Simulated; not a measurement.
# The hydrogen interstitial H_i (antibonding, by C) in SiC (F-43m) at charge −1, part 2 of 2

Wanted: the geometry of H_i (antibonding, by C) at charge −1 in SiC (F-43m), and the states that it brings. We take a cell of 54 host atoms with 1 H put in.

Plane-wave PAW DFT, r2SCAN; relaxation and single points of a defect supercell at fixed charge in a uniform background.

So far: Set-up; Relaxing the atoms, r2SCAN.

## Step 3: Single point

Level of this step: plane-wave PAW DFT, r2SCAN; single point of a charged defect supercell on the structure relaxed with r2SCAN; PAW set soft_1.

This run also reports how far each state near the gap is spread.

qm1.point/input.yaml

```yaml
crystal:
  checkpoint: "../qm1.relax.run"
  host: checkpoint
total_charge: -1
basis:
  ecutwfc: 500
  xc_grid: 2
hamiltonian:
  xc: r2scan
  pseudopotentials: { kind: paw, paw: { folder: soft_1 } }
kpoints:
  mp_grid: { grid: [2, 2, 2], shift: [0.5, 0.5, 0.5] }
scf:
  occupations: { method: fixed }
  max_iter: 60
output:
  forces: true
  eigenvalues: true
  charged_corrections:
    epsilon: 7.06
    static_epsilon: 10.43
    defect_position: [0.465256, 0.465256, 0.2709]
  eigenstates: { localisation: true }
  populations: true
  band_densities: [{ bands: [v1, v1] }, { bands: [c1, c1] }]
  write_density: true
  write_potential: true
  volumetric_format: npy
checkpoint:
  read: "../qm1.relax.run"
  write: "../qm1.point.run"
  compress: false
  write_wavefunctions: false
  write_every: 100000
```

Started as:

```sh
dft run input.yaml --threads 4 --pin off --max-ram 7536MiB --backend cpu --events-out ev --progress --plain --runs-dir out
```

Numbers of over 12 decimals in the logs are rounded to 6 here.

Log:

```text
[...]
crystal.checkpoint: the structure is that of <dir>, a `relax` run, at its step 19: its result, under r2scan at a charge of -1 e; 55 atoms read, 0 with a starting moment; crystal.structure_sha256 for this input is
[...]
Crystal: 55 atoms, lattice volume = 558.142 Å³
Basis set: ecut = 500 eV, 14163 PW (Γ), exchange–correlation on 144×144×144 points (8 copies of the dense FFT grid, shifted against one another)
Bands: 164, of which v1, the nominal top of the filled ones, is band 109 counted from 1 (108 counted from 0)
Symmetry: 1 space group operations
[...]
k-points: 4 of 8 (time reversal used)
[...]
SCF iter   1: F=—  HF=-24068.972436 eV  |F-HF|=—  |Δ(HF+E_count)|=         —  Δρ=1.32e-6  dr2=6.95e-9  dr2_τ=1.32e-10  ethr=1.01e-11  ⟨swp⟩=3.0  Hψ=1535  notcnv=0
[...]
SCF iter   2: F=-24068.972436 eV  HF=-24068.972436 eV  |F-HF|=2.98e-9  |Δ(HF+E_count)|=   4.81e-9  Δρ=8.56e-7  dr2=2.91e-9  dr2_τ=5.52e-11  ethr=3.19e-12  ⟨swp⟩=7.0  Hψ=3156  notcnv=0
SCF 1 converged in 2 iterations: F = -24068.972436 eV  dr2 = 2.91e-9
[...]
SCF converged after 2 iterations
Free energy (F): -24068.972436 eV
[...]
Internal energy: -24068.972436 eV  (E = F + TS)
E sigma→0 (E₀):  -24068.972436 eV
Fermi energy:    9.721582 eV
[...]
--- Forces (eV/Å), atoms counted from 1 ---
  atom   1  Si    -0.00736753    -0.00501432     0.00209067
  atom   2  C      0.00412313     0.00235270    -0.00193424
  [... 23 atoms left out ...]
  atom  26  C      0.00310674     0.00385423     0.00826206
  atom  27  Si    -0.00107593     0.00047492    -0.00873329
  atom  28  C      0.01422486     0.01001689     0.00294828
  [... 2 atoms left out ...]
  atom  31  Si     0.00637125    -0.00495345     0.00116007
  atom  32  C      0.01157434    -0.00267970     0.01123630
  atom  33  Si    -0.00880607     0.00846055     0.00808278
  [... 10 atoms left out ...]
  atom  44  C      0.00233436     0.00965245     0.00947301
  atom  45  Si     0.00683062    -0.00639284     0.00538585
  [... 3 atoms left out ...]
  atom  49  Si     0.00675628     0.00600845    -0.00070554
  [... 5 atoms left out ...]
  atom  55  H     -0.00765931    -0.00303009    -0.00280700
  max |Σ_I F_I| component: 1.39e-2 eV/Å
--- Charged-cell corrections in eV (Makov–Payne, q = -1.000 e, ε = 7.060 of the electrons, 10.430 with the ions) ---
[...]
E_corr1          = +0.357746  (monopole, q²α_M/2εL)
  F Makov-Payne    = n/a  (the rows are of the electrons' constant alone; dft place-levels tells what screens the charge)
[...]
--- Band table (eV) ---
[...]
[... further k-points left out ...]
--- Löwdin populations: 55 sites ---
  site symbol       q [e]
     0     Si      2.9601
     1      C      4.9821
  [... 23 atoms left out ...]
    25      C      4.9837
    26     Si      2.9544
    27      C      4.9861
  [... 2 atoms left out ...]
    30     Si      2.9545
    31      C      4.9860
    32     Si      2.9645
  [... 10 atoms left out ...]
    43      C      4.9861
    44     Si      2.9645
  [... 3 atoms left out ...]
    48     Si      2.9645
  [... 5 atoms left out ...]
    54      H      1.2237
  spilling = 0.010487 (of n_electrons = 218.000000)
--- Band densities, each state counted as filled ---
  window                                       electrons  max residual (eV)  cut levels
  bands: [v1, v1]                               2.000000             1.7e-9           0
  bands: [c1, c1]                               2.000000             3.3e-4           1
```

Run time: 19 s. Hardware: 4 threads of Arm Neoverse V2, shared host; peak memory 2.3 GiB; 75 s of CPU time.

States next to the filling edge at the first k-point, on the run's own zero (eigenstates.tsv). The participation number counts the atoms that a state is spread over, of 55; bands count from 0.

| spin | band | energy (eV) | occupation | participation | largest share on | share |
| --- | --- | --- | --- | --- | --- | --- |
| both | 103 | 8.650 | 2.00 | 31.6 | C52 | 0.09 |
| both | 104 | 8.770 | 2.00 | 40.3 | C16 | 0.05 |
| both | 105 | 8.771 | 2.00 | 40.3 | C40 | 0.05 |
| both | 106 | 9.309 | 2.00 | 37.8 | C16 | 0.05 |
| both | 107 | 9.309 | 2.00 | 37.8 | C40 | 0.06 |
| both | 108 | 9.344 | 2.00 | 10.0 | H55 | 0.28 |
| both | 109 | 12.248 | 0.00 | 50.5 | Si1 | 0.03 |
| both | 110 | 12.248 | 0.00 | 50.5 | Si11 | 0.03 |
| both | 111 | 12.498 | 0.00 | 45.6 | Si25 | 0.04 |
| both | 112 | 12.999 | 0.00 | 51.6 | Si27 | 0.03 |
| both | 113 | 12.999 | 0.00 | 51.6 | Si15 | 0.03 |

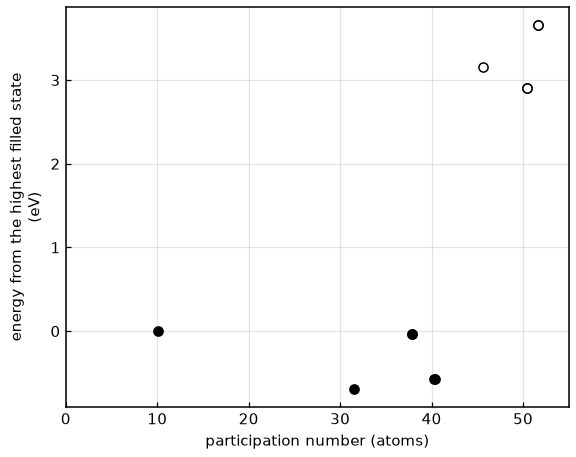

States next to the filling edge at the first k-point: energy against spread. Filled marks are occupied, open marks empty.

Under r2SCAN at the first k-point of a 2×2×2 shifted mesh, the highest filled state is spread over 10 of 55 atoms, and the lowest empty one, 2.90 eV above it, is spread over 50 of 55 atoms.

Valence electrons by atom (Löwdin), nearest atoms first, with the excess over far atoms of the same element, which can also hold differences between inequivalent host sites (the log counts sites from 0):

| atom | distance from the centre (Å) | electrons | excess |
| --- | --- | --- | --- |
| C28 | 1.14 | 4.986 | 0.004 |
| H55 | 1.75 | 1.224 | - |
| Si33 | 1.78 | 2.965 | 0.004 |
| Si45 | 1.80 | 2.965 | 0.004 |
| Si27 | 1.88 | 2.954 | -0.006 |
| C32 | 2.29 | 4.986 | 0.004 |
| C26 | 2.29 | 4.984 | 0.001 |
| C44 | 2.30 | 4.986 | 0.004 |

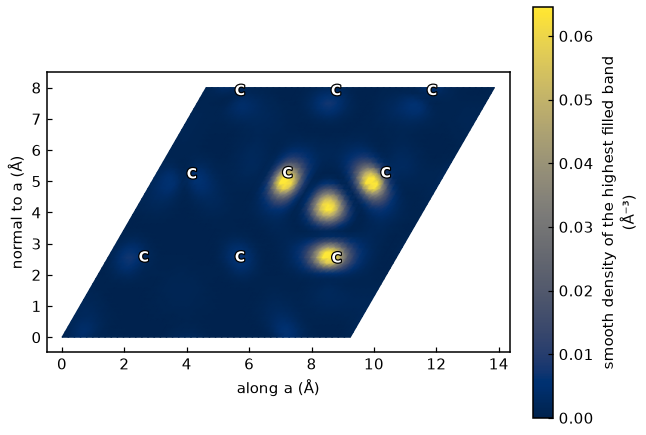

Smooth density of the highest filled band in the ac plane at fractional y = 0.465, through the centre, with atoms of C within 0.45 Å of it.

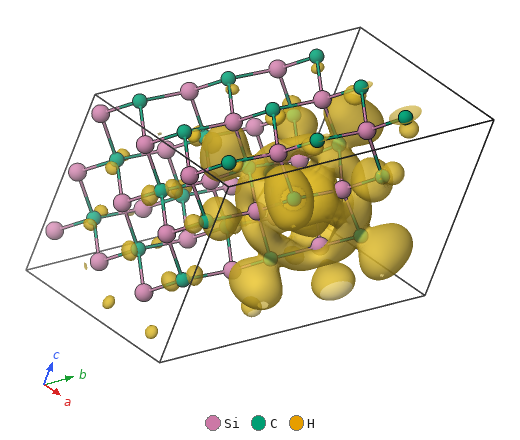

Surface of smooth density of the highest filled band = 0.0064 Å⁻³, which holds about 70 % of the integral of its size.

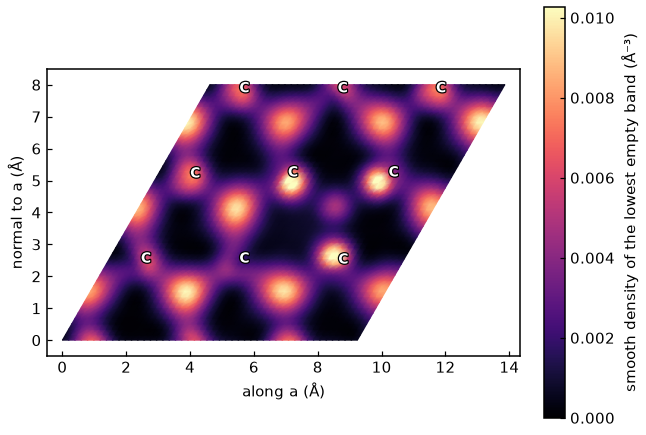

Smooth density of the lowest empty band in the ac plane at fractional y = 0.465, through the centre, with atoms of C within 0.45 Å of it.

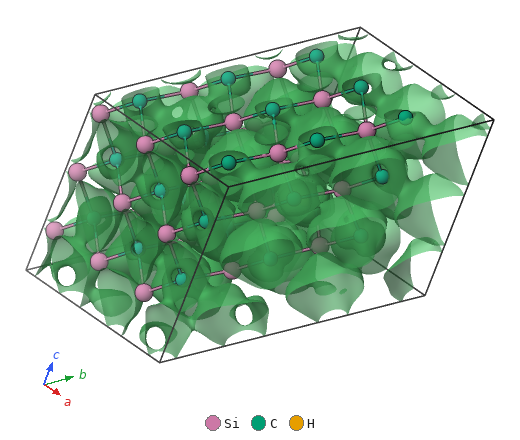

Surface of smooth density of the lowest empty band = 0.0036 Å⁻³, which holds about 70 % of the integral of its size.

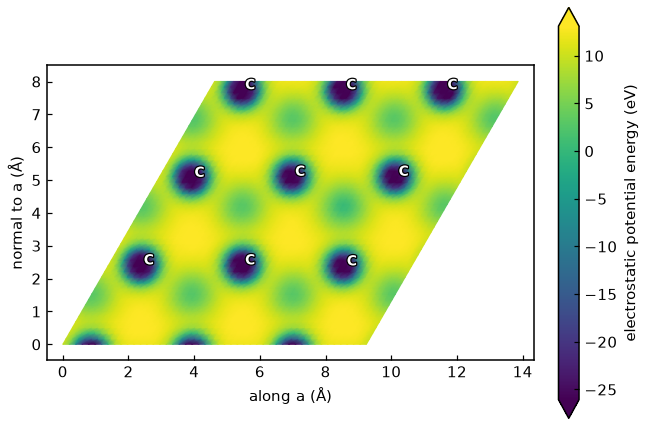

Electrostatic potential energy in the ac plane at fractional y = 0.465, through the centre, with atoms of C within 0.45 Å of it. With pseudopotentials it is smooth inside the atoms' cores, unlike the true potential.

From the caveats of place-levels on the r2SCAN run of this state at a 2×2×2 shifted mesh, each cut to its opening words:

- charge −1: it parts from the run at its places by a charge that spreads by about 1.6 Å along one vector (1.3 Å or more is wide), by its potential at epsilon 7.06, taken [...]

## Step 4: Summary of results

| Item | Value |
| --- | --- |
| charge | −1 |
| total moment | none, the run has no spin polarisation |
| energy gained in the first finished relaxation of this state as set up | 4.20 eV, from the start as set up |
| largest displacement from the places given at the start | 1.75 Å |
| neighbours of H55 | Si 1.82, Si 1.82, Si 1.82, Si 1.82, C 2.23, C 2.23, C 2.23, C 2.23, C 2.23, C 2.23 Å |
| highest filled state at the first k-point | spread over 10 of 55 atoms |
| lowest empty state at the first k-point | 2.90 eV above it, spread over 50 of 55 atoms |

What this shows: At charge −1 the cell relaxes by 4.20 eV from its start (a figure that depends in part on that start) in its first finished relaxation; after the last one (r2SCAN) atoms stand up to 1.75 Å from the places given at the start; at the first k-point the highest filled state is spread over 10 of 55 atoms and the lowest empty one lies 2.90 eV above it. place-levels (r2SCAN) holds charge −1 at 0 μB, and puts (0/−1) at 0.80 eV (with band filling) (no change of the lowest state) above the valence top, with a gap of 1.71 eV. The energy fell by 4.202 eV from the randomly displaced start; against the sites as typed, H55 ends farthest off, by 1.75 Å, once the mean shift is taken out. H55 ends 1.75 Å from where it was put, so the defect's name tells the start alone. Against a neutral run at the same places, place-levels reads the difference in charge as wide (1.62 Å where it is widest against the cell, wide from 1.31 Å); the carrier so read can be that of either run. What this leaves open: r2SCAN makes the gap too small and tends to spread out bound carriers.

[Logs are printed without paths, hosts, clocks, repeated set-up lines and the standing remarks that a program may print on its own settings, such as how far it seeks lower states.]

[Hosts, paths, dates, database ids (printed as entryN), source tags and the programs' standing remarks are cut or masked in the printed files.]

[A defect's name tells the site on which it was built; relaxed atoms can leave that site.]

[For some hosts the program warned that the k-mesh of the response run may be too coarse for force constants and the static dielectric constant; such warnings are not shown here.]
